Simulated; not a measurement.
# O2 (triplet): one geometry, many settings

What do other methods and options give for O2 (triplet) at this geometry, and how long do they take?

Program: an electronic-structure code, Gaussian basis. Level of theory: the settings change from run to run. These are calculated values, not measurements.

13 further runs of the same task are left out: 3 that didn't finish, 10 set aside as unsound or not needed.

## 1. What is computed

The geometry is a PBE0/def2-TZVP stationary point (not a proven minimum) of the parent state, kept for this charge and spin.

2 atoms, charge 0, spin multiplicity 3.

Atoms are counted from 1 here; the program's logs count them from 0.

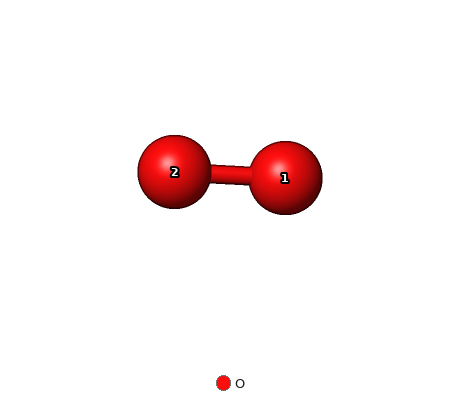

The structure; oxygen red; atoms are numbered from 1 in the order of the file.

As a file:

```xyz
2
O2
O     0.00000    0.00000    0.00000
O     0.00000    0.00000    1.19297
```

## 2. CCSD(T)/6-31++G**

Contents of in.yaml:

```yaml
crystal:
  periodic: [false, false, false]
  atoms:
    - {symbol: O, position_ang: [0.000000, 0.000000, 0.000000]}
    - {symbol: O, position_ang: [0.000000, 0.000000, 1.192971]}
basis:
  gaussian: {orbitals: "6-31++G**", fitting: {mean_field: def2-universal-jkfit}}
magnetization: {spin_polarized: true, initial_magnetization: 2}
hamiltonian: {xc: {name: PBE0}}
correlation: {method: ccsd_t, electrons: valence}
output: {forces: true}
```

Command:

```sh
dft run in.yaml --threads 1 --pin off --events-out ev --progress --plain --max-ram 2393MiB
```

The log of the run:

```text
Functional definition: PBE0
  name "PBE0"
  cite "Adamo & Barone, J. Chem. Phys. 110, 6158 (1999) doi:10.1063/1.478522"
  cite "Perdew, Burke & Ernzerhof, Phys. Rev. Lett. 77, 3865 (1996) doi:10.1103/PhysRevLett.77.3865"
  parent pbe
  parameter a = 0.25
  parameter kappa = 0.804
  parameter beta = 0.06672455060314922
  exchange = (1 - a)*pbe_x(kappa = kappa, mu = beta*pi^2/3) + a*exact_x
  correlation = pbe_c(beta = beta)
154 factors; integrals over basis functions are off by at most 7.6e-2 eV
mean field evaluation 1: about -4086.0677 eV, gradient 1.0e1 eV
mean field evaluation 2: about -4086.0699 eV, gradient 1.0e1 eV
mean field evaluation 4: about -4086.4440 eV, gradient 9.8e-1 eV
mean field evaluation 8: about -4086.4478 eV, gradient 1.0e-3 eV
mean field -4086.44779488 eV, -150.1741865682 hartree, gradient 9.5e-6 eV, S^2 2.009180; 0 other end points of the search recorded, 0 dependent functions left out
2 core orbitals not correlated: weight in the atoms' cores, before any rotation towards them, 1.000 or more for the frozen orbitals, at most 0.000 for the correlated occupied ones
reference -4071.07440656 eV, -149.6092249677 hartree; 7, 5 occupied and 29, 31 virtual orbitals, 154 factors
second order -9.60124392 eV of doubles, -0.20567374 eV of singles
cycle   1  -9.08971353 eV  change    7.2e-1 eV  update   7.6e-2
cycle   2  -9.41589053 eV  change   -3.3e-1 eV  update   2.1e-2
cycle   3  -9.45961375 eV  change   -4.4e-2 eV  update   7.0e-3
cycle   4  -9.46023477 eV  change   -6.2e-4 eV  update   1.8e-3
cycle   5  -9.45979949 eV  change    4.4e-4 eV  update   4.7e-4
cycle   6  -9.45969153 eV  change    1.1e-4 eV  update   1.2e-4
cycle   7  -9.45975184 eV  change   -6.0e-5 eV  update   3.3e-5
cycle   8  -9.45975837 eV  change   -6.5e-6 eV  update   8.2e-6
cycle   9  -9.45975328 eV  change    5.1e-6 eV  update   2.8e-6
cycle  10  -9.45975465 eV  change   -1.4e-6 eV  update   7.1e-7
perturbative correction -0.29993546 eV, -0.0110224249 hartree
the calculation of the forces begins
Total energy: -4080.83409667 eV, -149.9678869641 hartree
Atom 0 at     0.000000     0.000000     0.000000 Å, force    -0.000000     0.000000    -3.128452 eV/Å
Atom 1 at     0.000000     0.000000     1.192971 Å, force     0.000000    -0.000000     3.128452 eV/Å
Dipole moment:     0.000000     0.000000     0.000000 e Å
```

Run time: 2.5 s. Hardware: 1 thread of Arm Neoverse V1, shared host.

From the report: ⟨S²⟩ of the determinant 2.009 (pure triplet: 2.00); correlation -9.7597 eV; T1 0.006; largest double amplitude 0.08. The orbitals are Kohn-Sham ones, so correlation energy and T1 don't compare with those on Hartree-Fock orbitals.

## 3. HF/def2-mTZVP

Contents of in.yaml:

```yaml
crystal:
  periodic: [false, false, false]
  atoms:
    - {symbol: O, position_ang: [0.000000, 0.000000, 0.000000]}
    - {symbol: O, position_ang: [0.000000, 0.000000, 1.192971]}
basis:
  gaussian: {orbitals: def2-mTZVP}
magnetization: {spin_polarized: true, initial_magnetization: 2}
hamiltonian: {xc: hf}
scf: {lower_state_search: full}
output: {forces: true, orbitals: {seedname: orbitals}}
```

The command is unchanged.

The log of the run:

```text
Functional definition: HF
  name "HF"
  cite "Fock, Z. Phys. 61, 126 (1930) doi:10.1007/BF01340294"
  parent pbe
  exchange = exact_x
  correlation = 0
390 factors; their error is unknown
mean field evaluation 1: about -4072.0619 eV, gradient 1.3e1 eV
mean field evaluation 2: about -4072.7284 eV, gradient 3.9e0 eV
mean field evaluation 4: about -4072.8110 eV, gradient 4.1e-1 eV
mean field evaluation 8: about -4072.8898 eV, gradient 1.4e-1 eV
mean field evaluation 16: about -4072.0234 eV, gradient 4.4e0 eV
mean field evaluation 32: about -4060.3555 eV, gradient 2.3e1 eV
mean field evaluation 64: about -4061.6456 eV, gradient 1.9e-2 eV
mean field evaluation 96: about -4055.3604 eV, gradient 1.4e0 eV
mean field evaluation 128: about -4061.3568 eV, gradient 2.1e0 eV
mean field evaluation 160: about -4061.5757 eV, gradient 4.2e-2 eV
mean field -4072.88991541 eV, -149.6759436874 hartree, gradient 9.9e-6 eV, S^2 2.043732; 7 other end points of the search recorded, 0 dependent functions left out
the calculation of the forces begins
reference -4072.88991541 eV, -149.6759436874 hartree; 9, 7 occupied and 39, 41 virtual orbitals, 390 factors
Total energy: -4072.88991541 eV, -149.6759436874 hartree
Atom 0 at     0.000000     0.000000     0.000000 Å, force    -0.000000    -0.000000     2.463500 eV/Å
Atom 1 at     0.000000     0.000000     1.192971 Å, force     0.000000     0.000000    -2.463500 eV/Å
Dipole moment:     0.000000    -0.000000    -0.000000 e Å
```

It took 0.82 s on 1 thread of Arm Neoverse V1, shared host.

From the report: ⟨S²⟩ of the determinant 2.044 (pure triplet: 2.00).

## 4. CCSD on ROHF/6-31G

Contents of in.yaml:

```yaml
crystal:
  periodic: [false, false, false]
  atoms:
    - {symbol: O, position_ang: [0.000000, 0.000000, 0.000000]}
    - {symbol: O, position_ang: [0.000000, 0.000000, 1.192971]}
basis:
  gaussian: {orbitals: 6-31G}
magnetization: {spin_polarized: false, initial_magnetization: 2}
correlation: {method: ccsd, electrons: all}
```

The command is unchanged.

The log of the run:

```text
Functional definition: HF
  name "HF"
  cite "Fock, Z. Phys. 61, 126 (1930) doi:10.1007/BF01340294"
  parent pbe
  exchange = exact_x
  correlation = 0
155 factors; integrals over basis functions are off by at most 9.7e-5 eV
mean field evaluation 1: about -4068.4236 eV, gradient 1.2e1 eV
mean field evaluation 2: about -4068.4533 eV, gradient 1.2e1 eV
mean field evaluation 4: about -4068.8779 eV, gradient 6.1e-1 eV
mean field evaluation 8: about -4068.8790 eV, gradient 4.2e-4 eV
mean field evaluation 16: about -4068.8838 eV, gradient 1.8e-1 eV
mean field evaluation 32: about -4068.8790 eV, gradient 1.4e-2 eV
mean field evaluation 64: about -4068.8431 eV, gradient 1.4e-1 eV
mean field -4068.88463668 eV, -149.5287524088 hartree, gradient 1.6e-6 eV, S^2 2.000000; 5 other end points of the search recorded, 0 dependent functions left out
determinant -4068.88463668 eV, -149.5287524088 hartree, with singles and doubles -4075.64327106 eV, -149.7771276413 hartree
determinant -4068.87897102 eV, -149.5285441996 hartree, with singles and doubles -4075.63780381 eV, -149.7769267233 hartree
determinant -4068.88463668 eV, -149.5287524088 hartree, with singles and doubles -4075.64267878 eV, -149.7771058754 hartree
determinant -4068.87897102 eV, -149.5285441996 hartree, with singles and doubles -4075.63770097 eV, -149.7769229440 hartree
reference -4068.87897102 eV, -149.5285441996 hartree; 9, 7 occupied and 9, 11 virtual orbitals, 155 factors
second order -6.94541077 eV of doubles, -0.27874055 eV of singles
cycle   1  -6.75873430 eV  change   -4.3e-6 eV  update   6.1e-7
Total energy: -4075.63770531 eV, -149.7769231038 hartree
```

Wall time 0.49 s (1 thread of Arm Neoverse V1, shared host).

From the report: correlation -6.7587 eV; T1 0.013; largest double amplitude 0.11.

## 5. CASCI(2,8)/6-31G

Contents of in.yaml:

```yaml
crystal:
  periodic: [false, false, false]
  atoms:
    - {symbol: O, position_ang: [0.000000, 0.000000, 0.000000]}
    - {symbol: O, position_ang: [0.000000, 0.000000, 1.192971]}
basis:
  gaussian: {orbitals: 6-31G, point_charges: [{charge: 0.50, position_ang: [3.707, -0.328, 0.335]}]}
magnetization: {spin_polarized: false, initial_magnetization: 2}
correlation: {active_space: {window: {electrons: 2, orbitals: 8}, fixed_orbitals: true}}
```

Same command.

The log of the run:

```text
Functional definition: HF
  name "HF"
  cite "Fock, Z. Phys. 61, 126 (1930) doi:10.1007/BF01340294"
  parent pbe
  exchange = exact_x
  correlation = 0
155 factors; integrals over basis functions are off by at most 9.7e-5 eV
mean field evaluation 1: about -4068.4083 eV, gradient 1.2e1 eV
mean field evaluation 2: about -4068.4381 eV, gradient 1.2e1 eV
mean field evaluation 4: about -4068.8622 eV, gradient 6.8e-1 eV
mean field evaluation 8: about -4068.8635 eV, gradient 2.1e-2 eV
mean field evaluation 16: about -4068.6648 eV, gradient 2.6e0 eV
mean field evaluation 32: about -4068.8644 eV, gradient 1.6e-1 eV
mean field evaluation 64: about -4068.8560 eV, gradient 3.1e-1 eV
mean field evaluation 96: about -4068.8662 eV, gradient 1.3e-1 eV
mean field -4068.86936295 eV, -149.5281911098 hartree, gradient 1.4e-8 eV, S^2 2.000000; 5 other end points of the search recorded, 0 dependent functions left out
reference -4068.86936295 eV, -149.5281911098 hartree; 9, 7 occupied and 9, 11 virtual orbitals, 155 factors
state -4068.91373211 eV, -149.5298216461 hartree
Total energy: -4068.91373211 eV, -149.5298216461 hartree
```

Wall time 0.24 s (1 thread of Arm Neoverse V1, shared host).

From the report: 64 determinants; active occupations 1.00, 1.00, 0.00, 0.00, 0.00, 0.00, 0.00, 0.00.

## 6. CCSDT(Q)/6-31G

Contents of in.yaml:

```yaml
crystal:
  periodic: [false, false, false]
  atoms:
    - {symbol: O, position_ang: [0.000000, 0.000000, 0.000000]}
    - {symbol: O, position_ang: [0.000000, 0.000000, 1.192971]}
basis:
  gaussian: {orbitals: 6-31G}
magnetization: {spin_polarized: true, initial_magnetization: 2}
hamiltonian: {xc: {name: PBE}}
correlation: {method: ccsdt_q, electrons: all}
scf: {lower_state_search: light}
```

Launched as before.

The log of the run:

```text
Functional definition: PBE
  name "PBE"
  cite "Perdew, Burke & Ernzerhof, Phys. Rev. Lett. 77, 3865 (1996) doi:10.1103/PhysRevLett.77.3865"
  parent pbe
  parameter kappa = 0.804
  parameter beta = 0.06672455060314922
  exchange = pbe_x(kappa = kappa, mu = beta*pi^2/3)
  correlation = pbe_c(beta = beta)
272 factors; integrals over basis functions are off by at most 3.9e-8 eV
mean field evaluation 1: about -4084.6777 eV, gradient 1.0e1 eV
mean field evaluation 2: about -4084.6607 eV, gradient 1.1e1 eV
mean field evaluation 4: about -4085.1220 eV, gradient 8.4e-1 eV
mean field evaluation 8: about -4085.1220 eV, gradient 3.9e-4 eV
mean field evaluation 16: about -4085.1220 eV, gradient 2.6e-7 eV
mean field -4085.12203909 eV, -150.1254659413 hartree, gradient 2.6e-7 eV, S^2 2.002840; 0 other end points of the search recorded, 0 dependent functions left out
reference -4068.94597162 eV, -149.5310064265 hartree; 9, 7 occupied and 9, 11 virtual orbitals, 272 factors
second order -6.94452590 eV of doubles, -0.30343545 eV of singles
cycle   1  -6.37667542 eV  change    8.7e-1 eV  update   7.8e-2
cycle   2  -6.76063645 eV  change   -3.8e-1 eV  update   3.2e-2
cycle   3  -6.86634877 eV  change   -1.1e-1 eV  update   9.4e-3
cycle   4  -6.86912993 eV  change   -2.8e-3 eV  update   2.7e-3
cycle   5  -6.86738223 eV  change    1.7e-3 eV  update   1.2e-3
cycle   6  -6.86773779 eV  change   -3.6e-4 eV  update   3.6e-4
cycle   7  -6.86800151 eV  change   -2.6e-4 eV  update   1.3e-4
cycle   8  -6.86799792 eV  change    3.6e-6 eV  update   4.0e-5
cycle   9  -6.86797439 eV  change    2.4e-5 eV  update   1.4e-5
cycle  10  -6.86796742 eV  change    7.0e-6 eV  update   4.3e-6
cycle  11  -6.86797367 eV  change   -6.3e-6 eV  update   1.6e-6
cycle  12  -6.86797374 eV  change   -6.5e-8 eV  update   5.1e-7
perturbative correction -0.05699929 eV, -0.0020946853 hartree
Total energy: -4075.87094465 eV, -149.7854944914 hartree
```

Run time: 7 s. Hardware: 1 thread of Arm Neoverse V1, shared host.

From the report: ⟨S²⟩ of the determinant 2.003 (pure triplet: 2.00); correlation -6.9250 eV; T1 0.009; largest double amplitude 0.12. The orbitals are Kohn-Sham ones, so correlation energy and T1 don't compare with those on Hartree-Fock orbitals.

## 7. CCSD on UHF/def2-mTZVP

Contents of in.yaml:

```yaml
crystal:
  periodic: [false, false, false]
  atoms:
    - {symbol: O, position_ang: [0.000000, 0.000000, 0.000000]}
    - {symbol: O, position_ang: [0.000000, 0.000000, 1.192971]}
basis:
  gaussian: {orbitals: def2-mTZVP}
magnetization: {spin_polarized: true, initial_magnetization: 2}
correlation: {method: ccsd, electrons: outside_noble_gas}
scf: {omitted_lower_state_checks: [cluster_reference]}
```

The command is unchanged.

The log of the run:

```text
Functional definition: HF
  name "HF"
  cite "Fock, Z. Phys. 61, 126 (1930) doi:10.1007/BF01340294"
  parent pbe
  exchange = exact_x
  correlation = 0
these checks for a lower state are left out or cut short: cluster_reference
424 factors; integrals over basis functions are off by at most 7.8e-4 eV
mean field evaluation 1: about -4072.1299 eV, gradient 1.3e1 eV
mean field evaluation 2: about -4072.1351 eV, gradient 1.3e1 eV
mean field evaluation 4: about -4072.8742 eV, gradient 1.4e0 eV
mean field evaluation 8: about -4072.8900 eV, gradient 1.3e-4 eV
mean field evaluation 16: about -4071.0515 eV, gradient 8.9e0 eV
mean field -4072.88999582 eV, -149.6759466422 hartree, gradient 2.6e-6 eV, S^2 2.043732; 2 other end points of the search recorded, 0 dependent functions left out
2 core orbitals not correlated: weight in the atoms' cores, before any rotation towards them, 1.000 or more for the frozen orbitals, at most 0.000 for the correlated occupied ones
reference -4072.88999582 eV, -149.6759466422 hartree; 7, 5 occupied and 39, 41 virtual orbitals, 424 factors
second order -9.85895335 eV of doubles, -0.00000000 eV of singles
cycle   1  -9.52968376 eV  change    3.3e-1 eV  update   7.7e-2
cycle   2  -9.88203094 eV  change   -3.5e-1 eV  update   2.3e-2
cycle   3  -9.94469166 eV  change   -6.3e-2 eV  update   1.1e-2
cycle   4  -9.94340011 eV  change    1.3e-3 eV  update   2.0e-3
cycle   5  -9.94287740 eV  change    5.2e-4 eV  update   4.8e-4
cycle   6  -9.94301738 eV  change   -1.4e-4 eV  update   1.3e-4
cycle   7  -9.94310659 eV  change   -8.9e-5 eV  update   3.2e-5
cycle   8  -9.94310839 eV  change   -1.8e-6 eV  update   8.5e-6
Total energy: -4082.83310421 eV, -150.0413491359 hartree
Checks for a lower state left out: cluster_reference
```

It took 0.85 s on 1 thread of Arm Neoverse V1, shared host.

From the report: ⟨S²⟩ of the determinant 2.044 (pure triplet: 2.00); correlation -9.9431 eV; T1 0.017; largest double amplitude 0.09.

## 8. CCSDT on UHF/6-31G

Contents of in.yaml:

```yaml
crystal:
  periodic: [false, false, false]
  atoms:
    - {symbol: O, position_ang: [0.000000, 0.000000, 0.000000]}
    - {symbol: O, position_ang: [0.000000, 0.000000, 1.192971]}
basis:
  gaussian: {orbitals: 6-31G}
magnetization: {spin_polarized: true, initial_magnetization: 2}
hamiltonian: {pseudopotentials: {relativity: none}}
correlation: {method: ccsdt, electrons: all, diis_vectors: 2}
```

The command is unchanged.

The log of the run:

```text
Functional definition: HF
  name "HF"
  cite "Fock, Z. Phys. 61, 126 (1930) doi:10.1007/BF01340294"
  parent pbe
  exchange = exact_x
  correlation = 0
272 factors; integrals over basis functions are off by at most 3.9e-8 eV
mean field evaluation 1: about -4068.7812 eV, gradient 9.9e0 eV
mean field evaluation 2: about -4068.8130 eV, gradient 1.0e1 eV
mean field evaluation 4: about -4069.3377 eV, gradient 1.2e0 eV
mean field evaluation 8: about -4069.3494 eV, gradient 1.5e-5 eV
mean field evaluation 16: about -4069.2944 eV, gradient 1.1e0 eV
mean field -4069.34940094 eV, -149.5458321804 hartree, gradient 1.7e-6 eV, S^2 2.032724; 2 other end points of the search recorded, 0 dependent functions left out
reference -4069.34940094 eV, -149.5458321804 hartree; 9, 7 occupied and 9, 11 virtual orbitals, 272 factors
second order -6.41173426 eV of doubles, -0.00000000 eV of singles
cycle   1  -6.01405570 eV  change    4.0e-1 eV  update   7.5e-2
cycle   2  -6.35472919 eV  change   -3.4e-1 eV  update   2.8e-2
cycle   3  -6.46603193 eV  change   -1.1e-1 eV  update   1.1e-2
cycle   4  -6.46860774 eV  change   -2.6e-3 eV  update   2.8e-3
cycle   5  -6.46961070 eV  change   -1.0e-3 eV  update   1.3e-3
cycle   6  -6.46976135 eV  change   -1.5e-4 eV  update   5.4e-4
cycle   7  -6.46912411 eV  change    6.4e-4 eV  update   1.9e-4
cycle   8  -6.46893096 eV  change    1.9e-4 eV  update   8.6e-5
cycle   9  -6.46872884 eV  change    2.0e-4 eV  update   3.7e-5
cycle  10  -6.46871264 eV  change    1.6e-5 eV  update   1.8e-5
cycle  11  -6.46867025 eV  change    4.2e-5 eV  update   9.6e-6
cycle  12  -6.46867036 eV  change   -1.2e-7 eV  update   4.5e-6
cycle  13  -6.46866785 eV  change    2.5e-6 eV  update   2.3e-6
cycle  14  -6.46867077 eV  change   -2.9e-6 eV  update   1.2e-6
cycle  15  -6.46867028 eV  change    5.0e-7 eV  update   5.4e-7
Total energy: -4075.81807122 eV, -149.7835514285 hartree
```

Run time: 1.9 s. Hardware: 1 thread of Arm Neoverse V1, shared host.

From the report: ⟨S²⟩ of the determinant 2.033 (pure triplet: 2.00); correlation -6.4687 eV; T1 0.011; largest double amplitude 0.12.

## 9. HF/6-31G

Changes to in.yaml since step 8:

```diff
@@ -8,3 +8,3 @@
 magnetization: {spin_polarized: true, initial_magnetization: 2}
-hamiltonian: {pseudopotentials: {relativity: none}}
-correlation: {method: ccsdt, electrons: all, diis_vectors: 2}
+hamiltonian: {xc: hf}
+output: {forces: true, orbitals: {seedname: orbitals}}
```

Same command.

The log of the run:

```text
Functional definition: HF
  name "HF"
  cite "Fock, Z. Phys. 61, 126 (1930) doi:10.1007/BF01340294"
  parent pbe
  exchange = exact_x
  correlation = 0
155 factors; integrals over basis functions are off by at most 9.7e-5 eV
mean field evaluation 1: about -4068.7812 eV, gradient 9.9e0 eV
mean field evaluation 2: about -4068.8129 eV, gradient 1.0e1 eV
mean field evaluation 4: about -4069.3375 eV, gradient 1.2e0 eV
mean field evaluation 8: about -4069.3493 eV, gradient 1.5e-5 eV
mean field evaluation 16: about -4069.2006 eV, gradient 1.3e0 eV
mean field evaluation 32: about -4069.3043 eV, gradient 2.9e-1 eV
mean field -4069.34926612 eV, -149.5458272259 hartree, gradient 3.6e-5 eV, S^2 2.032723; 0 other end points of the search recorded, 0 dependent functions left out
the calculation of the forces begins
reference -4069.34926612 eV, -149.5458272259 hartree; 9, 7 occupied and 9, 11 virtual orbitals, 155 factors
Total energy: -4069.34926612 eV, -149.5458272259 hartree
Atom 0 at     0.000000     0.000000     0.000000 Å, force     0.000000    -0.000000    -0.172390 eV/Å
Atom 1 at     0.000000     0.000000     1.192971 Å, force    -0.000000     0.000000     0.172390 eV/Å
Dipole moment:    -0.000000    -0.000000     0.000000 e Å
```

Wall time 0.09 s (1 thread of Arm Neoverse V1, shared host).

From the report: ⟨S²⟩ of the determinant 2.033 (pure triplet: 2.00).

## 10. NEVPT4(SD)(4,5)/6-31G

Contents of in.yaml:

```yaml
crystal:
  periodic: [false, false, false]
  atoms:
    - {symbol: O, position_ang: [0.000000, 0.000000, 0.000000]}
    - {symbol: O, position_ang: [0.000000, 0.000000, 1.192971]}
basis:
  gaussian: {orbitals: 6-31G}
magnetization: {spin_polarized: false, initial_magnetization: 2}
correlation: {method: fic_nevpt4_sd, electrons: all, active_space: {window: {electrons: 4, orbitals: 5}, states: [{multiplicity: 3, weights: [0.5, 1]}, {multiplicity: 5, weights: [1]}], root: 1}}
```

The command is unchanged.

The log of the run:

```text
Functional definition: HF
  name "HF"
  cite "Fock, Z. Phys. 61, 126 (1930) doi:10.1007/BF01340294"
  parent pbe
  exchange = exact_x
  correlation = 0
272 factors; integrals over basis functions are off by at most 3.9e-8 eV
mean field evaluation 1: about -4068.4236 eV, gradient 1.2e1 eV
mean field evaluation 2: about -4068.4534 eV, gradient 1.2e1 eV
mean field evaluation 4: about -4068.8780 eV, gradient 6.1e-1 eV
mean field evaluation 8: about -4068.8791 eV, gradient 4.2e-4 eV
mean field evaluation 16: about -4068.8839 eV, gradient 1.8e-1 eV
mean field evaluation 32: about -4068.8791 eV, gradient 2.2e-3 eV
mean field -4068.88476420 eV, -149.5287570952 hartree, gradient 2.9e-6 eV, S^2 2.000000; 4 other end points of the search recorded, 0 dependent functions left out
reference -4068.87909827 eV, -149.5285488760 hartree; 9, 7 occupied and 9, 11 virtual orbitals, 272 factors
state -4069.32672511 eV, -149.5449988592 hartree
state -4064.56352827 eV, -149.3699546037 hartree
state -4069.32672511 eV, -149.5449988592 hartree; corrected -4075.75588087 eV, -149.7812659755 hartree
state -4064.56352827 eV, -149.3699546037 hartree; corrected -4069.13872787 eV, -149.5380900881 hartree
state -4056.44379147 eV, -149.0715597803 hartree
state -4056.44379147 eV, -149.0715597803 hartree; corrected -4061.02199666 eV, -149.2398057176 hartree
Total energy: -4069.13872787 eV, -149.5380900881 hartree
```

Wall time 1.3 s (1 thread of Arm Neoverse V1, shared host).

From the report: 12 determinants; active occupations (of the averaged states) 1.40, 1.20, 1.00, 0.40, 0.00.

## 11. All runs side by side

Where basis and cores are those of an earlier FCI/6-31G run (-4075.8219 eV), and the state is the same kind, the miss against it is given.

```csv
level,correlated,functions,energy (eV),from FCI (meV),time
CCSD(T)/6-31++G** (on PBE0 orbitals),valence,38,-4080.8341,,2.5 s
HF/def2-mTZVP,,48,-4072.8899,,0.82 s
CCSD on ROHF/6-31G,all,18,-4075.6377,,0.49 s
"CASCI(2,8)/6-31G (beside a point charge)",,18,-4068.9137,,0.24 s
CCSDT(Q)/6-31G (on PBE orbitals),all,18,-4075.8709,,7 s
CCSD on UHF/def2-mTZVP,outside noble gas,48,-4082.8331,,0.85 s
CCSDT on UHF/6-31G,all,18,-4075.8181,,1.9 s
HF/6-31G,,18,-4069.3493,6472.7,0.09 s
"NEVPT4(SD)(4,5)/6-31G (excited root 1 of an average)",all,18,-4069.1387,,1.3 s
```

## 12. Outcome

| quantity | value |
| --- | --- |
| runs | 9 |
| quickest | HF/6-31G, 0.09 s |
| slowest | CCSDT(Q)/6-31G (on PBE orbitals), 7 s |

Total energies in different bases, with other cores or another treatment of relativity can't be set against each other. CCSDT(Q)/6-31G (on PBE orbitals) took 78 times as long as HF/6-31G; the jobs differ in more than the method. Hartree-Fock, CASSCF and CASCI lack dynamic correlation by design.
